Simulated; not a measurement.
# Geometry relaxation of HF

System: HF.
Method: RKS PBE0-D4/def2-TZVP.

Figures and captions count atoms from 1; the log counts them from 0 in places.

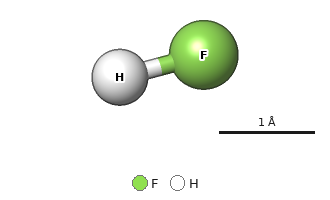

*The starting structure (ball-and-stick view, seen at an oblique angle).*

**Input**
```yaml
crystal:
  periodic: [false, false, false]
  atoms:
    - {symbol: F, position_ang: [-1.680037, -0.016497, -2.618530]}
    - {symbol: H, position_ang: [-0.757572, -0.137514, -2.500417]}
basis:
  gaussian: {orbitals: def2-TZVP}
hamiltonian: {xc: pbe0, dispersion: d4}
relax: {f_tol: 0.005, max_steps: 200}
```

Hardware: 4 threads of Intel Xeon @ 2.50GHz, 180 GiB of memory available, shared host.

Launch command:
```bash
dft run in.yaml --threads 4 --pin off --events-out ev --progress --plain --max-ram 9574MiB
```

**What the program printed**
```
Functional definition: PBE0
  name "PBE0"
  cite "Adamo & Barone, J. Chem. Phys. 110, 6158 (1999) doi:10.1063/1.478522"
  cite "Perdew, Burke & Ernzerhof, Phys. Rev. Lett. 77, 3865 (1996) doi:10.1103/PhysRevLett.77.3865"
  parent pbe
  parameter a = 0.25
  parameter kappa = 0.804
  parameter beta = 0.06672455060314922
  exchange = (1 - a)*pbe_x(kappa = kappa, mu = beta*pi^2/3) + a*exact_x
  correlation = pbe_c(beta = beta)
200 factors; their error is unknown
mean field evaluation 1: about -2730.4108 eV, gradient 3.1e1 eV
mean field evaluation 2: about -2729.0860 eV, gradient 4.6e1 eV
mean field evaluation 4: about -2731.7798 eV, gradient 1.3e-1 eV
mean field evaluation 8: about -2731.7925 eV, gradient 1.1e-2 eV
mean field -2731.79249587 eV, -100.3915225479 hartree, gradient 6.8e-6 eV, S^2 0.000000; 0 other end points of the search recorded, 0 dependent functions left out
the calculation of the forces begins
reference -2731.79250457 eV, -100.3915228674 hartree; 5, 5 occupied and 32, 32 virtual orbitals, 200 factors
relax step   1: F+E_penalty+E_count = -2731.79401499 eV  Δ(F+E_penalty+E_count) = +0.000e0 eV  max|allowed force component| = 9.960e-1 eV/Å  Δτ_max = 0.0000 Å  (21 SCF iters, accepted)
these checks for a lower state are left out or cut short: starts, cluster_reference, orbital_swaps, neighbouring_geometries, increment
200 factors; their error is unknown
mean field evaluation 16: about -2731.7886 eV, gradient 2.1e-3 eV
mean field -2731.80127292 eV, -100.3918450985 hartree, gradient 2.4e-5 eV, S^2 0.000000; 0 other end points of the search recorded, 0 dependent functions left out
the calculation of the forces begins
reference -2731.80128142 eV, -100.3918454106 hartree; 5, 5 occupied and 32, 32 virtual orbitals, 200 factors
relax step   2: F+E_penalty+E_count = -2731.80278745 eV  Δ(F+E_penalty+E_count) = -8.772e-3 eV  max|allowed force component| = 2.216e-1 eV/Å  Δτ_max = 0.0070 Å  (25 SCF iters, accepted)
these checks for a lower state are left out or cut short: starts, cluster_reference, orbital_swaps, neighbouring_geometries, increment
200 factors; their error is unknown
mean field -2731.80169908 eV, -100.3918607594 hartree, gradient 2.5e-5 eV, S^2 0.000000; 0 other end points of the search recorded, 0 dependent functions left out
the calculation of the forces begins
reference -2731.80170751 eV, -100.3918610694 hartree; 5, 5 occupied and 32, 32 virtual orbitals, 200 factors
relax step   3: F+E_penalty+E_count = -2731.80321231 eV  Δ(F+E_penalty+E_count) = -4.249e-4 eV  max|allowed force component| = 1.055e-2 eV/Å  Δτ_max = 0.0020 Å  (25 SCF iters, accepted)
these checks for a lower state are left out or cut short: starts, cluster_reference, orbital_swaps, neighbouring_geometries, increment
200 factors; their error is unknown
mean field evaluation 32: about -2731.7890 eV, gradient 2.0e-5 eV
mean field -2731.80169950 eV, -100.3918607750 hartree, gradient 2.5e-5 eV, S^2 0.000000; 0 other end points of the search recorded, 0 dependent functions left out
the calculation of the forces begins
reference -2731.80170794 eV, -100.3918610851 hartree; 5, 5 occupied and 32, 32 virtual orbitals, 200 factors
relax step   4: F+E_penalty+E_count = -2731.80321283 eV  Δ(F+E_penalty+E_count) = -5.200e-7 eV  max|allowed force component| = 7.082e-3 eV/Å  Δτ_max = 0.0001 Å  (25 SCF iters, accepted)
these checks for a lower state are left out or cut short: starts, cluster_reference, orbital_swaps, neighbouring_geometries, increment
200 factors; their error is unknown
mean field -2731.80169997 eV, -100.3918607921 hartree, gradient 2.5e-5 eV, S^2 0.000000; 0 other end points of the search recorded, 0 dependent functions left out
the calculation of the forces begins
reference -2731.80170840 eV, -100.3918611022 hartree; 5, 5 occupied and 32, 32 virtual orbitals, 200 factors
relax step   5: F+E_penalty+E_count = -2731.80321326 eV  Δ(F+E_penalty+E_count) = -4.272e-7 eV  max|allowed force component| = 1.859e-6 eV/Å  Δτ_max = 0.0001 Å  (25 SCF iters, accepted)
200 factors; their error is unknown
mean field evaluation 64: about -2731.8017 eV, gradient 1.7e-4 eV
```

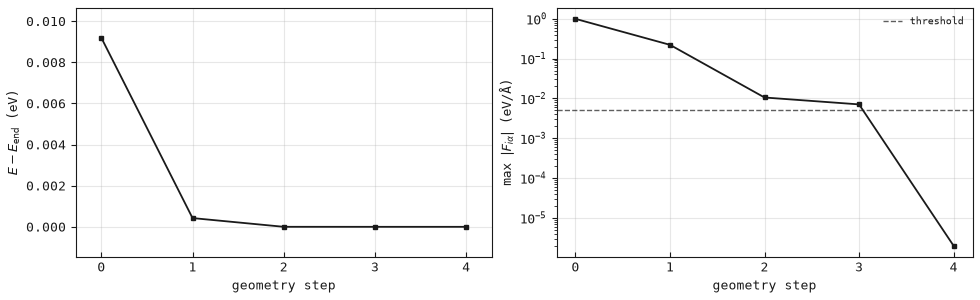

*Progress of the relaxation, step by step (the first geometry is step 0 here and step 1 in the log).*

Over 4 geometry steps the energy falls by 0.009 eV. The largest force component goes from 1 to under 0.0001 eV/Å. The largest moves after the best rigid fit, 0.009 Å, are those of F1 and H2. Largest moves by element: F 0.009 Å, H 0.009 Å. Among the contacts that change: F1–H2 0.938 → 0.920 Å. (Atoms are counted from 1 in the order of the input.)

```
mean field -2731.80169997 eV, -100.3918607921 hartree, gradient 2.5e-5 eV, S^2 0.000000; 1 other end points of the search recorded, 0 dependent functions left out
the calculation of the forces begins
reference -2731.80170840 eV, -100.3918611022 hartree; 5, 5 occupied and 32, 32 virtual orbitals, 200 factors
Total energy: -2731.80322170 eV, -100.3919167147 hartree
Atom 0 at    -1.671291    -0.017644    -2.617410 Å, force     0.000002    -0.000000     0.000000 eV/Å
Atom 1 at    -0.766318    -0.136367    -2.501537 Å, force    -0.000002     0.000000    -0.000000 eV/Å
Dipole moment:     0.394255    -0.051722     0.050481 e Å
```

**Trajectory as extended XYZ (Å, eV, eV/Å), 5 frames, from step=1 to step=5**
```
2
Properties=species:S:1:pos:R:3:forces:R:3 step=1 energy=-2731.79401
F    -1.6800   -0.0165   -2.6185    0.9960  -0.1307   0.1275
H    -0.7576   -0.1375   -2.5004   -0.9960   0.1307  -0.1275
2
Properties=species:S:1:pos:R:3:forces:R:3 step=2 energy=-2731.80279
F    -1.6731   -0.0174   -2.6176    0.2216  -0.0291   0.0284
H    -0.7645   -0.1366   -2.5013   -0.2216   0.0291  -0.0284
2
Properties=species:S:1:pos:R:3:forces:R:3 step=3 energy=-2731.80321
F    -1.6712   -0.0177   -2.6174   -0.0106   0.0014  -0.0014
H    -0.7664   -0.1364   -2.5015    0.0106  -0.0014   0.0014
2
Properties=species:S:1:pos:R:3:forces:R:3 step=4 energy=-2731.80321
F    -1.6713   -0.0176   -2.6174    0.0071  -0.0009   0.0009
H    -0.7663   -0.1364   -2.5015   -0.0071   0.0009  -0.0009
2
Properties=species:S:1:pos:R:3:forces:R:3 step=5 energy=-2731.80321
F    -1.6713   -0.0176   -2.6174    0.0000   0.0000   0.0000
H    -0.7663   -0.1364   -2.5015    0.0000   0.0000   0.0000
```

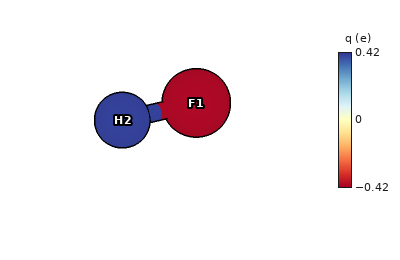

*Mulliken charges, as the colour of each atom (ball-and-stick view, seen at a tilt; atoms are numbered from 1 in the order of the input).*

By element: F −0.40 and H +0.40 e.

**Summary**

```csv
quantity,value
outcome,converged
total energy,−2731.8032 eV
mean-field energy,−2731.8017 eV
dispersion energy,−0.0015 eV
SCF solution under orbital rotations,stable
largest force (length of the vector) at the end,under 0.001 eV/Å
dipole moment,1.93 D
wall time,1.4 s (CPU time 2.9 s)
peak memory,0.41 GiB
```
